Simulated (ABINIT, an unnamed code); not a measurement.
# CsH (Fm-3m): the gap against temperature, part 2 of 5

How much does zero-point motion change the gap of CsH (Fm-3m)?

ABINIT 10.8.3; DFT LDA, scalar-relativistic, plane waves, PseudoDojo norm-conserving pseudopotentials.

So far, gap on the k-mesh (eV): step 4 (the gap at rest) 1.75. The relaxed cell has a = 6.095 Å (conventional setting).

The database entry behind the starting cell differs from later determinations by our own check (0.1 to 0.3 % short, probably kX units), so it need not match the best structure at ambient conditions.

## Step 7: Dispersion

anaddb transforms the dynamical matrices to force constants, with the dipole-dipole part treated apart, and back along the path; points of the mesh come back as solved, but for the sum rule and, in polar crystals, the LO-TO term at Γ; the rest is interpolation.

File anaddb.abi:

```
ddb_filepath "all_DDB"
output_file "anaddb.abo"
outdata_prefix "anaddb"
ifcflag 1
ngqpt 2 2 2
nqshft 1
q1shft 0.0 0.0 0.0
asr 1
chneut 1
dipdip 1
dipquad 0
quadquad 0
enunit 0
eivec 0
nph1l 62
qph1l 
    0.0 5.0d-06 5.0d-06 1.0
    0.0 0.05 0.05 1.0
    0.0 0.1 0.1 1.0
    0.0 0.15 0.15 1.0
    0.0 0.2 0.2 1.0
    0.0 0.25 0.25 1.0
    0.0 0.3 0.3 1.0
    0.0 0.35 0.35 1.0
    0.0 0.4 0.4 1.0
    0.0 0.45 0.45 1.0
    0.0 0.5 0.5 1.0
    0.0 0.5125 0.4875 1.0
    0.0 0.525 0.475 1.0
    0.0 0.5375 0.4625 1.0
    0.0 0.55 0.45 1.0
    0.0 0.5625 0.4375 1.0
    0.0 0.575 0.425 1.0
    0.0 0.5875 0.4125 1.0
    0.0 0.6 0.4 1.0
    0.0 0.6125 0.3875 1.0
    0.0 0.625 0.375 1.0
    -0.375 0.375 0.0 1.0
    -0.3375 0.3375 0.0 1.0
    -0.3 0.3 0.0 1.0
    -0.2625 0.2625 0.0 1.0
    -0.225 0.225 0.0 1.0
    -0.1875 0.1875 0.0 1.0
    -0.15 0.15 0.0 1.0
    -0.1125 0.1125 0.0 1.0
    -0.075 0.075 0.0 1.0
    -0.0375 0.0375 0.0 1.0
    0.0 5.0d-06 0.0 1.0
    0.0 0.05 0.0 1.0
    0.0 0.1 0.0 1.0
    0.0 0.15 0.0 1.0
    0.0 0.2 0.0 1.0
    0.0 0.25 0.0 1.0
    0.0 0.3 0.0 1.0
    0.0 0.35 0.0 1.0
    0.0 0.4 0.0 1.0
    0.0 0.45 0.0 1.0
    0.0 0.5 0.0 1.0
    -0.025 0.5 0.025 1.0
    -0.05 0.5 0.05 1.0
    -0.075 0.5 0.075 1.0
    -0.1 0.5 0.1 1.0
    -0.125 0.5 0.125 1.0
    -0.15 0.5 0.15 1.0
    -0.175 0.5 0.175 1.0
    -0.2 0.5 0.2 1.0
    -0.225 0.5 0.225 1.0
    -0.25 0.5 0.25 1.0
    -0.225 0.5 0.275 1.0
    -0.2 0.5 0.3 1.0
    -0.175 0.5 0.325 1.0
    -0.15 0.5 0.35 1.0
    -0.125 0.5 0.375 1.0
    -0.1 0.5 0.4 1.0
    -0.075 0.5 0.425 1.0
    -0.05 0.5 0.45 1.0
    -0.025 0.5 0.475 1.0
    0.0 0.5 0.5 1.0
```

File mrgddb.in:

```
all_DDB
merged
3
dfpt_gammao_DS2_DDB
dfpt_qo_DS1_DDB
dfpt_qo_DS2_DDB
```

The run is started by

```
$ mrgddb < mrgddb.in > mrgddb.log
$ OMP_NUM_THREADS=1 anaddb anaddb.abi > anaddb.log
```

anaddb.abo, the main output file:

```text
[banners, grids, parts of the stress and lines that vanish by symmetry left out]
-outvars_anaddb: echo values of input variables ----------------------

 Flags :
[...]
Dielectric Tensor and Effective Charges
[...]
Effective charge tensors after
[...]
Phonon wavevector (reduced coordinates) :  0.00000  0.00001  0.00001
 Phonon energies in Hartree :
[...]
Phonon frequencies in cm-1    :
-  0.000000E+00  0.000000E+00  0.000000E+00  4.521938E+02  4.521938E+02
-  7.236539E+02
[...]
Phonon wavevector (reduced coordinates) :  0.00000  0.05000  0.05000
 Phonon energies in Hartree :
[...]
Phonon frequencies in cm-1    :
-  6.749178E+00  6.749178E+00  1.508642E+01  4.575297E+02  4.575297E+02
-  7.224765E+02
[...]
Phonon wavevector (reduced coordinates) :  0.00000  0.10000  0.10000
 Phonon energies in Hartree :
[...]
Phonon frequencies in cm-1    :
-  1.276769E+01  1.276769E+01  2.906197E+01  4.713527E+02  4.713527E+02
-  7.181571E+02
[...]
Phonon wavevector (reduced coordinates) :  0.00000  0.15000  0.15000
 Phonon energies in Hartree :
[...]
Phonon frequencies in cm-1    :
-  1.768528E+01  1.768528E+01  4.105305E+01  4.883294E+02  4.883294E+02
-  7.086977E+02
[...]
Phonon wavevector (reduced coordinates) :  0.00000  0.20000  0.20000
 Phonon energies in Hartree :
[...]
Phonon frequencies in cm-1    :
-  2.148410E+01  2.148410E+01  5.052434E+01  5.025444E+02  5.025444E+02
-  6.918280E+02
  Phonon wavevector (reduced coordinates) :  0.00000  0.25000  0.25000
 Phonon energies in Hartree :
[...]
Phonon frequencies in cm-1    :
-  2.428111E+01  2.428111E+01  5.722598E+01  5.096611E+02  5.096611E+02
-  6.661788E+02
  Phonon wavevector (reduced coordinates) :  0.00000  0.30000  0.30000
 Phonon energies in Hartree :
[...]
Phonon frequencies in cm-1    :
-  2.617605E+01  2.617605E+01  6.108066E+01  5.080470E+02  5.080470E+02
-  6.323641E+02
  Phonon wavevector (reduced coordinates) :  0.00000  0.35000  0.35000
 Phonon energies in Hartree :
[...]
Phonon frequencies in cm-1    :
-  2.723779E+01  2.723779E+01  6.215160E+01  4.990437E+02  4.990437E+02
-  5.937420E+02
  Phonon wavevector (reduced coordinates) :  0.00000  0.40000  0.40000
 Phonon energies in Hartree :
[...]
Phonon frequencies in cm-1    :
-  2.759188E+01  2.759188E+01  6.085813E+01  4.865549E+02  4.865549E+02
-  5.565908E+02
  Phonon wavevector (reduced coordinates) :  0.00000  0.45000  0.45000
 Phonon energies in Hartree :
[...]
Phonon frequencies in cm-1    :
-  2.752497E+01  2.752497E+01  5.849193E+01  4.758702E+02  4.758702E+02
-  5.291559E+02
  Phonon wavevector (reduced coordinates) :  0.00000  0.50000  0.50000
 Phonon energies in Hartree :
[...]
Phonon frequencies in cm-1    :
-  2.743459E+01  2.743459E+01  5.726981E+01  4.716765E+02  4.716765E+02
-  5.189680E+02
  Phonon wavevector (reduced coordinates) :  0.00000  0.51250  0.48750
 Phonon energies in Hartree :
[...]
Phonon frequencies in cm-1    :
-  2.758601E+01  2.788576E+01  5.719982E+01  4.720431E+02  4.727766E+02
-  5.192930E+02
  Phonon wavevector (reduced coordinates) :  0.00000  0.52500  0.47500
 Phonon energies in Hartree :
[...]
Phonon frequencies in cm-1    :
-  2.802893E+01  2.917153E+01  5.699067E+01  4.731320E+02  4.760419E+02
-  5.202592E+02
  Phonon wavevector (reduced coordinates) :  0.00000  0.53750  0.46250
 Phonon energies in Hartree :
[...]
Phonon frequencies in cm-1    :
-  2.873161E+01  3.111955E+01  5.664491E+01  4.749107E+02  4.813698E+02
-  5.218413E+02
[...]
-  4.180448E+01  4.180448E+01  6.408378E+01  5.672318E+02  5.672318E+02
-  7.396424E+02
  Phonon wavevector (reduced coordinates) : -0.02500  0.50000  0.02500
 Phonon energies in Hartree :
[...]
Phonon frequencies in cm-1    :
-  4.176597E+01  4.200499E+01  6.384977E+01  5.655628E+02  5.666431E+02
-  7.357944E+02
  Phonon wavevector (reduced coordinates) : -0.05000  0.50000  0.05000
 Phonon energies in Hartree :
[...]
Phonon frequencies in cm-1    :
-  4.166516E+01  4.255782E+01  6.315296E+01  5.607423E+02  5.648722E+02
-  7.245196E+02
  Phonon wavevector (reduced coordinates) : -0.07500  0.50000  0.07500
 Phonon energies in Hartree :
[...]
Phonon frequencies in cm-1    :
-  4.154421E+01  4.333206E+01  6.200925E+01  5.533262E+02  5.619307E+02
-  7.066061E+02
  Phonon wavevector (reduced coordinates) : -0.10000  0.50000  0.10000
 Phonon energies in Hartree :
[...]
Phonon frequencies in cm-1    :
-  4.146723E+01  4.415357E+01  6.044698E+01  5.442272E+02  5.579103E+02
-  6.833055E+02
  Phonon wavevector (reduced coordinates) : -0.12500  0.50000  0.12500
 Phonon energies in Hartree :
[...]
Phonon frequencies in cm-1    :
-  4.151295E+01  4.485317E+01  5.851199E+01  5.346839E+02  5.530506E+02
-  6.562510E+02
  Phonon wavevector (reduced coordinates) : -0.15000  0.50000  0.15000
 Phonon energies in Hartree :
[...]
Phonon frequencies in cm-1    :
[...]
Phonon wavevector (reduced coordinates) : -0.02500  0.50000  0.47500
 Phonon energies in Hartree :
[...]
Phonon frequencies in cm-1    :
-  2.778430E+01  2.827441E+01  5.712993E+01  4.730240E+02  4.732436E+02
-  5.196121E+02
  Phonon wavevector (reduced coordinates) :  0.00000  0.50000  0.50000
 Phonon energies in Hartree :
[...]
Phonon frequencies in cm-1    :
-  2.743459E+01  2.743459E+01  5.726981E+01  4.716765E+02  4.716765E+02
-  5.189680E+02
-
```

Numbers from this step:

```yaml
lowest_frequency_on_the_path: 0 cm⁻¹
```

Anaddb, dipole-dipole term. Phonon branches along the path, in cm⁻¹:

```
    point  branch 1  branch 2  branch 3  branch 4  branch 5  branch 6
        Γ         0         0         0       452       452       724
        X        27        27        57       472       472       519
        U        37        49        51       500       545       559
jump to K        37        49        51       500       545       559
        Γ         0         0         0       452       452       724
        L        42        42        64       567       567       740
        W        45        45        48       532       534       534
        X        27        27        57       472       472       519
```

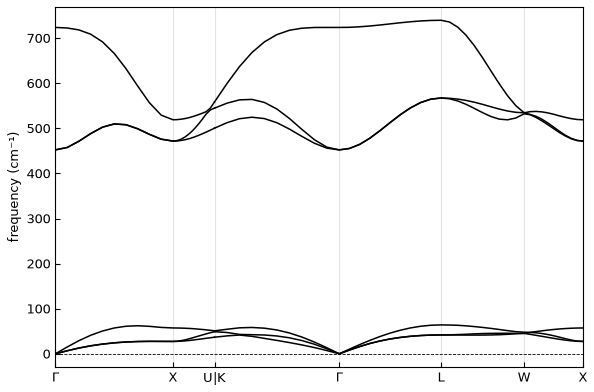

Phonon branches along the path.

All branches are real along the path.

## Step 8: Density of states

Sums over the zone need many more wavevectors than were solved, so the interpolation is sampled on a dense mesh.

File anaddb.abi:

```
ddb_filepath "all_DDB"
output_file "anaddb.abo"
outdata_prefix "anaddb"
ifcflag 1
ngqpt 2 2 2
nqshft 1
q1shft 0.0 0.0 0.0
asr 1
chneut 1
dipdip 1
dipquad 0
quadquad 0
prtdos 2
ng2qpt 13 13 13
dosdeltae 4.5563e-06
ntemper 11
temperinc 100.0
tempermin 0.0
```

The run is started by

```
$ OMP_NUM_THREADS=1 anaddb anaddb.abi > anaddb.log
```

anaddb.abo, the main output file:

```text
-outvars_anaddb: echo values of input variables ----------------------

 Flags :
     ifcflag         1
 Miscellaneous information :
         asr         1
 Interatomic Force Constants Inputs :
      dipdip         1
     dipquad         0
    quadquad         0
      ifcana         0
      ifcout         0
 Description of grid 1 :
        brav         1
       ngqpt         2         2         2
      nqshft         1
      q1shft
                     0.00000000E+00  0.00000000E+00  0.00000000E+00
 Phonon DOS information :
   dosdeltae  4.55630000E-06
    dossmear  4.55633525E-06
 Description of grid 2 (Fourier interp. or BZ sampling):
      ng2qpt        13        13        13
      ngrids         4
      q2shft         0.00000000E+00  0.00000000E+00  0.00000000E+00

================================================================================

 read the DDB information and perform some checks

  ==== Info on the Cryst% object ====
 Real(R)+Recip(G) space primitive vectors, cartesian coordinates (Bohr,Bohr^-1):
 R(1)= -5.7588255  0.0000000  5.7588255  G(1)= -0.0868233 -0.0868233  0.0868233
 R(2)=  0.0000000  5.7588255  5.7588255  G(2)=  0.0868233  0.0868233  0.0868233
 R(3)= -5.7588255  5.7588255  0.0000000  G(3)= -0.0868233  0.0868233 -0.0868233
 Unit cell volume ucvol=  3.8197219E+02 bohr^3
 Angles (23,13,12)=  6.00000000E+01  6.00000000E+01  6.00000000E+01 degrees
 Time-reversal symmetry is present
 Reduced atomic positions [iatom, xred, symbol]:
    1)    0.0000000  0.0000000  0.0000000  Cs
    2)    0.5000000  0.5000000  0.5000000   H

 DDB file with 3 blocks has been read.

================================================================================

 Dielectric Tensor and Effective Charges

 anaddb : Zero the imaginary part of the Dynamical Matrix at Gamma,
   and impose the ASR on the effective charges

 The violation of the charge neutrality conditions
 by the effective charges is as follows :
    atom        electric field
 displacement     direction
       1               1       -0.004141        0.000000
       1               2       -0.000000        0.000000
       1               3        0.000000        0.000000
       2               1       -0.000000        0.000000
       2               2       -0.004141        0.000000
       2               3        0.000000        0.000000
       3               1        0.000000        0.000000
       3               2       -0.000000        0.000000
       3               3       -0.004141        0.000000

 Effective charge tensors after
 imposition of the charge neutrality (if requested by user),
 and eventual restriction to some part :
   atom    displacement
         1         1    1.156925E+00    9.914847E-17   -9.899305E-17
         1         2    9.914847E-17    1.156925E+00   -9.930389E-17
         1         3   -9.914847E-17    9.914847E-17    1.156925E+00
         2         1   -1.156925E+00   -9.914847E-17    9.899305E-17
         2         2   -9.914847E-17   -1.156925E+00    9.930389E-17
         2         3    9.914847E-17   -9.914847E-17   -1.156925E+00
 Now, the imaginary part of the dynamical matrix is zeroed

================================================================================

 Calculation of the interatomic forces

       Homogeneous q point set in the B.Z.
 Grid q points  :        8
  1)   0.00000000E+00  0.00000000E+00  0.00000000E+00
  2)   5.00000000E-01  0.00000000E+00  0.00000000E+00
  3)   0.00000000E+00  5.00000000E-01  0.00000000E+00
  4)   5.00000000E-01  5.00000000E-01  0.00000000E+00
  5)   0.00000000E+00  0.00000000E+00  5.00000000E-01
  6)   5.00000000E-01  0.00000000E+00  5.00000000E-01
  7)   0.00000000E+00  5.00000000E-01  5.00000000E-01
  8)   5.00000000E-01  5.00000000E-01  5.00000000E-01

 The interatomic forces have been obtained

================================================================================

 Calculation of phonon density of states

 Average speed of sound partial sums:     0.7484624449E-03 (at units)
-                                   =           1.6374 [km/s]

 Debye frequency from partial sums:     0.4020774849E-03 (Ha)
-                                 =     0.2645542762E+01 (THz)
-Debye temperature from partial sums:     0.1269660278E+03 (K)

 Average speed of sound:     0.9104296433E-03 (at units)
-                      =           1.9917 [km/s]

 Debye frequency from DOS:     0.4890870125E-03 (Ha)
-                        =     0.3218037952E+01 (THz)
-Debye temperature from DOS:     0.1544414635E+03 (K)

-
```

Numbers from this step:

```
share of modes beyond 3i cm⁻¹ on the dense interpolated mesh : 0
zero-point energy per atom                                   : 56.8 meV
heat capacity at 300 K                                       : 19.41 J/(mol atoms K)
vibrational entropy at 300 K                                 : 35.82 J/(mol atoms K)
```

The phonon density of states has structure finer than the step of the table below, so its rows give means over 50 cm⁻¹, whole bins alone (the curve runs from -30 to 770 cm⁻¹). Peaks (cm⁻¹: height): 40.0: 0.149, 60.0: 0.0860, 520.0: 0.0406.

Tetrahedra. Table of phonon density of states by wavenumber; means over each step:

```
wavenumber (cm⁻¹)  phonon density of states (1/cm⁻¹/cell)
                0                                 0.00240
               50                                  0.0574
              100                                       0
              150                                       0
              200                                       0
              250                                       0
              300                                       0
              350                                       0
              400                                       0
              450                                  4.6e-4
              500                                  0.0195
              550                                  0.0229
              600                                 0.00405
              650                                 0.00496
              700                                 0.00731
```

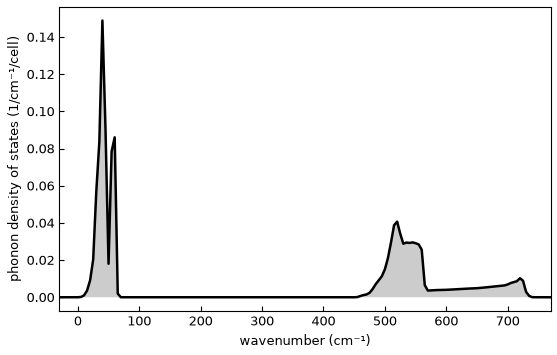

Phonon density of states, plotted against wavenumber.

Harmonic thermodynamic functions per atom, summed over the density of states scaled to three modes an atom; melting is ignored. Thermodynamic functions:

```
T (K)  F_vib (meV/atom)  S (J/mol-atom/K)  C_V (J/mol-atom/K)
    0              56.8                 0                   0
   50             54.42             10.95                10.9
  100             46.45             19.02               12.33
  200             21.42             28.62               16.08
  300            -12.11             35.82               19.41
  400            -52.38              41.7               21.35
  500            -98.21              46.6               22.48
  600            -148.7             50.76               23.16
  700            -203.2             54.37                23.6
  800            -261.3             57.54                23.9
  900            -322.4             60.37               24.11
 1000            -386.3             62.91               24.26
```

At 300 K the heat capacity has reached 78 % of the Dulong-Petit value.

(Continued in part 3 of 5.)

[Host names and launcher messages were left out of these logs when they were recorded.]

[Logs are printed without paths, hosts, clocks, repeated set-up lines and the standing remarks that a program may print on its own settings, such as how far it seeks lower states.]

[Hosts, paths, dates, database ids (printed as entryN), source tags and the programs' standing remarks are cut or masked in the printed files.]
